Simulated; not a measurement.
SrPd2Si2: geometry relaxation (part 1 of 2)

SrPd2Si2 (5 atoms in the cell), computed with DFT r2SCAN, scalar-relativistic, plane waves, PAW, no spin polarisation.

The structure derives from an entry of the Crystallography Open Database. It belongs to a series of runs on one base structure; here: relaxed at 15 GPa. Figures and captions count atoms from 1; the log counts them from 0 in places.

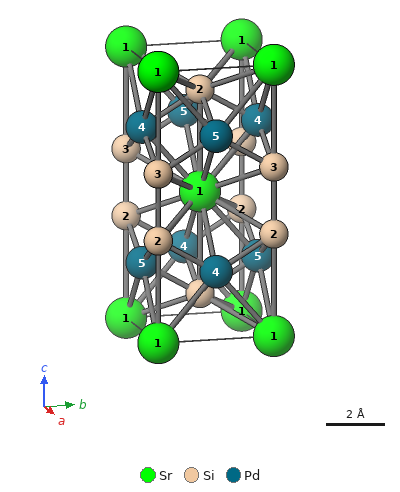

*The starting structure (ball-and-stick view of the cell 2 times as large as that of the calculation, set on its symmetry axes, seen slightly off an axis; atoms are numbered from 1 in the order of the input). An atom can appear more than once, as a periodic image.*

## Results in brief

```tsv
quantity	value
outcome	converged
space group (tolerance 0.01 Å)	I4/mmm (139)
electrons treated	54
free energy	−18808.1701 eV
Fermi energy	14.495 eV
gap on the k-point mesh	none (metallic)
pressure	15.00 GPa
final volume	82.73 Å³
largest force (length of the vector) at the end	0.002 eV/Å
final cell	a = 5.638 Å, b = 5.638 Å, c = 5.638 Å, α = 136.88°, β = 136.88°, γ = 62.63°
hardware	1 thread of Oxide Virtual Turin-like (Zen 5), 32 GiB of memory available, shared host
wall time	3.4 min
peak memory	1.1 GiB
```

The cell was relaxed to the target pressure of the input; what is minimised is then the enthalpy E + pV.

## The input
```yaml
crystal:
  lattice:
    - [-2.071343703, 2.071343703, 4.8007049542]
    - [2.071343703, -2.071343703, 4.8007049542]
    - [2.071343703, 2.071343703, -4.8007049542]
  atoms:
    - { symbol: Sr, position: [0.0, 0.0, 0.0] }
    - { symbol: Si, position: [0.3763866398, 0.3763866398, 0.0] }
    - { symbol: Si, position: [0.6236133602, 0.6236133602, 0.0] }
    - { symbol: Pd, position: [0.75, 0.25, 0.5] }
    - { symbol: Pd, position: [0.25, 0.75, 0.5] }
basis:
  ecutwfc: 500
kpoints:
  mp_grid: { grid: [12, 12, 12] }
hamiltonian:
  xc: r2scan
scf:
  occupations: { method: gaussian, width: 0.1 }
output:
  forces: true
  stress: true
  eigenvalues: true
  write_density: true
  write_potential: true
  elf: true
  volumetric_format: npy
relax:
  adjacent_minimum: "off"
  f_tol: 0.008
  max_steps: 50
  cell: { stress_tol: 0.08, p_target: 15.0 }
```

Launched with:
```bash
dft run input.yaml --threads 1 --pin off --max-ram 2560MiB --backend cpu --events-out ev --progress --plain --runs-dir out
```

## Output
```
Engine: dft, x86_64-unknown-linux-gnu
Pseudopotentials: kind: paw
Pseudopotential: Sr, paw, valence charge 10, recommended cutoff 500 eV (meta_gga), Sr.paw
Pseudopotential: Si, paw, valence charge 4, recommended cutoff 500 eV (meta_gga), Si.paw
Pseudopotential: Pd, paw, valence charge 18, recommended cutoff 500 eV (meta_gga), Pd.paw
Functional definition: r2SCAN
  parameter k0 = 0.174
  parameter k1 = 0.065
  parameter a1 = 4.9479
  exchange = r2scan_x(k0 = k0, k1 = k1, a1 = a1)
  correlation = r2scan_c
Crystal: 5 atoms, lattice volume = 82.389 Å³
Basis set: ecut = 500 eV, 2105 PW (Γ), exchange–correlation on 180×180×180 points (64 copies of the dense FFT grid, shifted against one another)
Bands: 33, of which v1, the nominal top of the filled ones, is band 27 counted from 1 (26 counted from 0)
Symmetry: 16 space group operations
Space group: I4/mmm (ITA 139), of the structure as read, at distance tolerance 4.4e-5 Å
k-points: 163 of 1728
Non-local potential: Sr, projectors of the file, l = 0: 3, l = 1: 2, l = 2: 2
Non-local potential: Si, projectors of the file, l = 0: 2, l = 1: 2, l = 2: 2
Non-local potential: Pd, projectors of the file, l = 0: 2, l = 1: 2, l = 2: 2, l = 3: 1
PAW form: soft (Blöchl's): semilocal exchange-correlation on the pseudo side does not see the compensation charge
PAW frozen core: Sr, regenerated for the run's functional (the file was generated under x = pbe(κ = 0.804, μ = 0.2195149727645171), c = pbe(β = 0.06672455060314922))
PAW frozen core: Si, regenerated for the run's functional (the file was generated under x = pbe(κ = 0.804, μ = 0.2195149727645171), c = pbe(β = 0.06672455060314922))
PAW frozen core: Pd, regenerated for the run's functional (the file was generated under x = pbe(κ = 0.804, μ = 0.2195149727645171), c = pbe(β = 0.06672455060314922))
PAW one-centre angular grid: Sr, 302 points (default); XC on 160 Gauss nodes
PAW one-centre angular grid: Si, 302 points (default); XC on 160 Gauss nodes
PAW one-centre angular grid: Pd, 590 points (default); XC on 160 Gauss nodes
Initial density: superposition of atomic densities (neutral atoms: chi_scale 0, normalization atom), corrected by the library's trained network
Initial wavefunctions: pseudopotential atomic-orbital guess
Functional: x = r2scan, c = r2scan; τ floored in thin density (d = 2e-4 eV/Å³)
SCF iter   1: F=—  HF=-18808.026971 eV  |F-HF|=—  |Δ(HF+E_count)|=         —  Δρ=1.05e-2  dr2=1.12e-1  dr2_τ=5.50e-2  ethr=1.77e-3  ⟨swp⟩=7.2  Hψ=25762  notcnv=0
preconditioner: auto → Kerker (q_TF=auto, 2.543 Å⁻¹)  [metal: Δε(μ)=0.003 eV  Ē_g=10.391 eV  σ=0.100 eV  W_gap=0.02  n_scr=30 (ndim 8)  ℏωp=24.5 eV  f_vac=0.000  D(μ)=2.83/eV (n_scr^D=22)]
SCF iter   2: F=—  HF=-18808.133982 eV  |F-HF|=—  |Δ(HF+E_count)|=   1.07e-1  Δρ=5.46e-3  dr2=1.55e-2  dr2_τ=2.04e-3  ethr=2.08e-4  ⟨swp⟩=2.3  Hψ=9708  notcnv=0  defer=192
SCF iter   3: F=—  HF=-18808.132844 eV  |F-HF|=—  |Δ(HF+E_count)|=   1.14e-3  Δρ=2.38e-3  dr2=6.55e-3  dr2_τ=2.21e-4  ethr=2.87e-5  ⟨swp⟩=2.0  Hψ=9587  notcnv=0  defer=192
SCF iter   4: F=—  HF=-18808.132013 eV  |F-HF|=—  |Δ(HF+E_count)|=   8.31e-4  Δρ=6.21e-4  dr2=4.95e-4  dr2_τ=1.76e-5  ethr=1.21e-5  ⟨swp⟩=2.5  Hψ=7574  notcnv=0  defer=192
SCF iter   5: F=—  HF=-18808.131956 eV  |F-HF|=—  |Δ(HF+E_count)|=   5.64e-5  Δρ=1.79e-4  dr2=3.80e-5  dr2_τ=1.20e-6  ethr=9.17e-7  ⟨swp⟩=2.0  Hψ=7903  notcnv=0  defer=192
SCF iter   6: F=—  HF=-18808.132030 eV  |F-HF|=—  |Δ(HF+E_count)|=   7.35e-5  Δρ=5.32e-5  dr2=2.25e-6  dr2_τ=9.51e-8  ethr=7.04e-8  ⟨swp⟩=2.0  Hψ=8287  notcnv=0  defer=192
SCF iter   7: F=-18808.132030 eV  HF=-18808.132030 eV  |F-HF|=4.75e-8  |Δ(HF+E_count)|=   2.11e-7  Δρ=1.07e-5  dr2=7.53e-8  dr2_τ=4.65e-9  ethr=1.85e-10  ⟨swp⟩=14.4  Hψ=47887  notcnv=0
SCF 1 converged in 7 iterations: F = -18808.132030 eV  dr2 = 7.53e-8
  greatest PAW one-centre occupation: 1.003 electrons in one spin orbital (limit 2), on the Pd atom at site 4 (counted from 0), in its partial waves of l = 0
relax step   1: F+E_penalty+E_count = -18808.13203009 eV  Δ(F+E_penalty+E_count) = +0.000e0 eV  max|allowed force component| = 2.961e-1 eV/Å  Δτ_max = 0.0000 Å  P = +16.145 GPa  Ω = 82.389 Å³  (7 SCF iters, dr2 threshold 1.00e-7 eV, accepted)
Crystal: 5 atoms, lattice volume = 82.944 Å³
Initial density: handed on by an earlier stage of this run
Initial wavefunctions: those handed on with the density
iter 1 solved again at ethr=5.97e-6 eV; its pass at ethr=3.10e-3 eV (dr2=3.22e-3 eV) is discarded
SCF iter   1: F=—  HF=-18808.185100 eV  |F-HF|=—  |Δ(HF+E_count)|=         —  Δρ=1.75e-3  dr2=3.78e-3  dr2_τ=2.48e-3  ethr=5.97e-6  ⟨swp⟩=2.0  Hψ=26197  notcnv=0
preconditioner: auto → Kerker (q_TF=auto, 2.540 Å⁻¹)  [metal: Δε(μ)=0.006 eV  Ē_g=10.316 eV  σ=0.100 eV  W_gap=0.03  n_scr=30 (ndim 8)  ℏωp=24.5 eV  f_vac=0.000  D(μ)=3.04/eV (n_scr^D=30)]
SCF iter   2: F=—  HF=-18808.188550 eV  |F-HF|=—  |Δ(HF+E_count)|=   3.45e-3  Δρ=7.17e-4  dr2=2.22e-4  dr2_τ=1.04e-4  ethr=5.97e-6  ⟨swp⟩=2.0  Hψ=9007  notcnv=0
SCF iter   3: F=—  HF=-18808.188633 eV  |F-HF|=—  |Δ(HF+E_count)|=   8.34e-5  Δρ=3.61e-4  dr2=8.71e-5  dr2_τ=4.18e-6  ethr=4.12e-7  ⟨swp⟩=2.4  Hψ=9550  notcnv=0
SCF iter   4: F=—  HF=-18808.188629 eV  |F-HF|=—  |Δ(HF+E_count)|=   4.66e-6  Δρ=6.27e-5  dr2=6.98e-6  dr2_τ=1.71e-7  ethr=1.61e-7  ⟨swp⟩=2.0  Hψ=8224  notcnv=0
SCF iter   5: F=-18808.188628 eV  HF=-18808.188628 eV  |F-HF|=7.41e-8  |Δ(HF+E_count)|=   6.60e-7  Δρ=1.70e-5  dr2=3.44e-7  dr2_τ=1.68e-8  ethr=9.26e-10  ⟨swp⟩=10.8  Hψ=47952  notcnv=0
SCF 2 converged in 5 iterations: F = -18808.188628 eV  dr2 = 3.44e-7
relax step   2: F+E_penalty+E_count = -18808.18862784 eV  Δ(F+E_penalty+E_count) = -5.660e-2 eV  max|allowed force component| = 1.166e-1 eV/Å  Δτ_max = 0.0094 Å  P = +14.717 GPa  Ω = 82.944 Å³  energy of the carried Pulay correction = -3.457e-4 eV  (5 SCF iters, dr2 threshold 5.00e-7 eV, accepted)
Crystal: 5 atoms, lattice volume = 82.452 Å³
iter 1 solved again at ethr=2.33e-5 eV; its pass at ethr=3.10e-3 eV (dr2=1.26e-2 eV) is discarded
SCF iter   1: F=—  HF=-18808.142768 eV  |F-HF|=—  |Δ(HF+E_count)|=         —  Δρ=2.32e-3  dr2=1.29e-2  dr2_τ=1.37e-3  ethr=2.33e-5  ⟨swp⟩=1.1  Hψ=22321  notcnv=0
preconditioner: auto → Kerker (q_TF=auto, 2.542 Å⁻¹)  [metal: Δε(μ)=0.008 eV  Ē_g=10.311 eV  σ=0.100 eV  W_gap=0.04  n_scr=30 (ndim 8)  ℏωp=24.5 eV  f_vac=0.000  D(μ)=3.30/eV (n_scr^D=32)]
SCF iter   2: F=—  HF=-18808.143545 eV  |F-HF|=—  |Δ(HF+E_count)|=   7.77e-4  Δρ=1.15e-3  dr2=2.53e-3  dr2_τ=1.53e-4  ethr=2.33e-5  ⟨swp⟩=2.4  Hψ=6804  notcnv=0
SCF iter   3: F=—  HF=-18808.143093 eV  |F-HF|=—  |Δ(HF+E_count)|=   4.51e-4  Δρ=5.17e-4  dr2=9.01e-4  dr2_τ=2.50e-5  ethr=4.69e-6  ⟨swp⟩=2.1  Hψ=7522  notcnv=0
SCF iter   4: F=—  HF=-18808.142917 eV  |F-HF|=—  |Δ(HF+E_count)|=   1.76e-4  Δρ=1.36e-4  dr2=1.80e-5  dr2_τ=5.46e-7  ethr=1.67e-6  ⟨swp⟩=2.0  Hψ=7255  notcnv=0
SCF iter   5: F=—  HF=-18808.142999 eV  |F-HF|=—  |Δ(HF+E_count)|=   8.21e-5  Δρ=3.72e-5  dr2=1.95e-6  dr2_τ=1.76e-7  ethr=3.34e-8  ⟨swp⟩=2.0  Hψ=8314  notcnv=0
SCF iter   6: F=-18808.142999 eV  HF=-18808.142999 eV  |F-HF|=6.95e-9  |Δ(HF+E_count)|=   1.47e-7  Δρ=8.20e-6  dr2=6.49e-8  dr2_τ=9.55e-9  ethr=9.26e-10  ⟨swp⟩=12.6  Hψ=45284  notcnv=0
SCF 3 converged in 6 iterations: F = -18808.142999 eV  dr2 = 6.49e-8
relax step   3: F+E_penalty+E_count = -18808.14299943 eV  Δ(F+E_penalty+E_count) = +4.563e-2 eV  max|allowed force component| = 9.865e-2 eV/Å  Δτ_max = 0.0147 Å  P = +15.448 GPa  Ω = 82.452 Å³  energy of the carried Pulay correction = -3.964e-5 eV  (6 SCF iters, dr2 threshold 5.00e-7 eV, accepted)
Crystal: 5 atoms, lattice volume = 82.730 Å³
iter 1 solved again at ethr=6.37e-6 eV; its pass at ethr=3.10e-3 eV (dr2=3.44e-3 eV) is discarded
SCF iter   1: F=—  HF=-18808.169646 eV  |F-HF|=—  |Δ(HF+E_count)|=         —  Δρ=1.22e-3  dr2=3.53e-3  dr2_τ=4.50e-4  ethr=6.37e-6  ⟨swp⟩=1.2  Hψ=21802  notcnv=0
preconditioner: auto → Kerker (q_TF=auto, 2.541 Å⁻¹)  [metal: Δε(μ)=0.011 eV  Ē_g=10.323 eV  σ=0.100 eV  W_gap=0.06  n_scr=30 (ndim 8)  ℏωp=24.5 eV  f_vac=0.000  D(μ)=3.12/eV (n_scr^D=32)]
SCF iter   2: F=—  HF=-18808.170002 eV  |F-HF|=—  |Δ(HF+E_count)|=   3.55e-4  Δρ=5.98e-4  dr2=6.86e-4  dr2_τ=4.30e-5  ethr=6.37e-6  ⟨swp⟩=2.2  Hψ=6754  notcnv=0
SCF iter   3: F=—  HF=-18808.169879 eV  |F-HF|=—  |Δ(HF+E_count)|=   1.23e-4  Δρ=2.74e-4  dr2=2.53e-4  dr2_τ=6.37e-6  ethr=1.27e-6  ⟨swp⟩=2.0  Hψ=7212  notcnv=0
SCF iter   4: F=—  HF=-18808.169905 eV  |F-HF|=—  |Δ(HF+E_count)|=   2.63e-5  Δρ=7.12e-5  dr2=4.93e-6  dr2_τ=1.63e-7  ethr=4.69e-7  ⟨swp⟩=2.0  Hψ=7315  notcnv=0
SCF iter   5: F=—  HF=-18808.169906 eV  |F-HF|=—  |Δ(HF+E_count)|=   7.16e-7  Δρ=1.99e-5  dr2=6.13e-7  dr2_τ=5.26e-8  ethr=9.14e-9  ⟨swp⟩=2.0  Hψ=8317  notcnv=0
SCF iter   6: F=-18808.169906 eV  HF=-18808.169906 eV  |F-HF|=1.75e-9  |Δ(HF+E_count)|=   2.52e-8  Δρ=4.45e-6  dr2=1.87e-8  dr2_τ=2.87e-9  ethr=9.26e-10  ⟨swp⟩=12.0  Hψ=43153  notcnv=0
SCF 4 converged in 6 iterations: F = -18808.169906 eV  dr2 = 1.87e-8
relax step   4: F+E_penalty+E_count = -18808.16990569 eV  Δ(F+E_penalty+E_count) = -2.691e-2 eV  max|allowed force component| = 2.235e-3 eV/Å  Δτ_max = 0.0068 Å  P = +14.995 GPa  Ω = 82.730 Å³  energy of the carried Pulay correction = -2.129e-4 eV  (6 SCF iters, dr2 threshold 5.00e-7 eV, accepted)
Initial wavefunctions: pseudopotential atomic-orbital guess (no wavefunctions were taken with the density)
iter 1 solved again at ethr=2.49e-6 eV; its pass at ethr=3.10e-3 eV (dr2=1.35e-3 eV) is discarded
SCF iter   1: F=—  HF=-18808.170039 eV  |F-HF|=—  |Δ(HF+E_count)|=         —  Δρ=1.64e-5  dr2=4.86e-8  dr2_τ=2.18e-7  ethr=2.49e-6  ⟨swp⟩=3.3  Hψ=39250  notcnv=0
eigensolver tolerance schedule: the retry pair's looser diagonalisation over-reported the residual by 27719.97 of it (diagonalisation noise at an unbounded share of the residual, at the tolerance the schedule requests for it); recorded, not acted on — ethr = c·dr2/N_el stays at c = 1.0e-1
preconditioner: auto → Kerker (q_TF=auto, 2.541 Å⁻¹)  [metal: Δε(μ)=0.010 eV  Ē_g=10.314 eV  σ=0.100 eV  W_gap=0.05  n_scr=30 (ndim 8)  ℏωp=24.5 eV  f_vac=0.000  D(μ)=3.17/eV (n_scr^D=32)]
SCF iter   2: F=—  HF=-18808.170115 eV  |F-HF|=—  |Δ(HF+E_count)|=   7.67e-5  Δρ=8.64e-6  dr2=1.72e-8  dr2_τ=1.35e-8  ethr=8.99e-11  ⟨swp⟩=4.0  Hψ=15929  notcnv=0
SCF iter   3: F=—  HF=-18808.170115 eV  |F-HF|=—  |Δ(HF+E_count)|=   1.46e-8  Δρ=1.85e-6  dr2=2.54e-9  dr2_τ=2.43e-9  ethr=3.19e-11  ⟨swp⟩=2.1  Hψ=8279  notcnv=0
SCF iter   4: F=—  HF=-18808.170115 eV  |F-HF|=—  |Δ(HF+E_count)|=  9.90e-10  Δρ=7.99e-7  dr2=6.89e-10  dr2_τ=5.77e-11  ethr=4.70e-12  ⟨swp⟩=2.6  Hψ=8262  notcnv=0
SCF iter   5: F=—  HF=-18808.170115 eV  |F-HF|=—  |Δ(HF+E_count)|=  1.53e-10  Δρ=5.09e-7  dr2=3.13e-10  dr2_τ=2.17e-11  ethr=1.28e-12  ⟨swp⟩=2.2  Hψ=8343  notcnv=0
SCF iter   6: F=-18808.170115 eV  HF=-18808.170115 eV  |F-HF|=3.64e-12  |Δ(HF+E_count)|=  1.46e-11  Δρ=1.05e-7  dr2=9.94e-12  dr2_τ=4.80e-12  ethr=1.00e-12  ⟨swp⟩=5.5  Hψ=30455  notcnv=0
SCF 5 converged in 6 iterations: F = -18808.170115 eV  dr2 = 9.94e-12
relax step   5: F+E_penalty+E_count = -18808.17011539 eV  Δ(F+E_penalty+E_count) = -2.097e-4 eV  max|allowed force component| = 2.211e-3 eV/Å  Δτ_max = 0.0000 Å  P = +14.997 GPa  Ω = 82.730 Å³  stress off target by 1.20e-2 GPa  SCF on the basis re-selected at this cell (its energy is not comparable with the rows above)  (6 SCF iters)
```

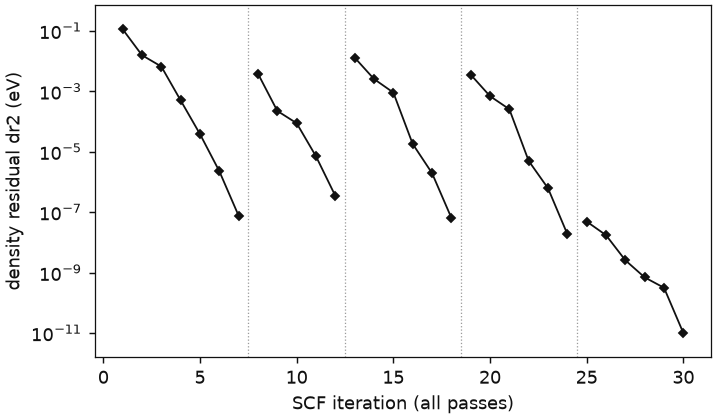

*Convergence of the self-consistent field: density residual dr2 against the SCF iteration. The dotted lines part the SCF passes of the relaxation: geometry steps, rejected trials and re-solves on a re-selected basis.*

The 5 passes take 5 to 7 iterations each, 30 in all.
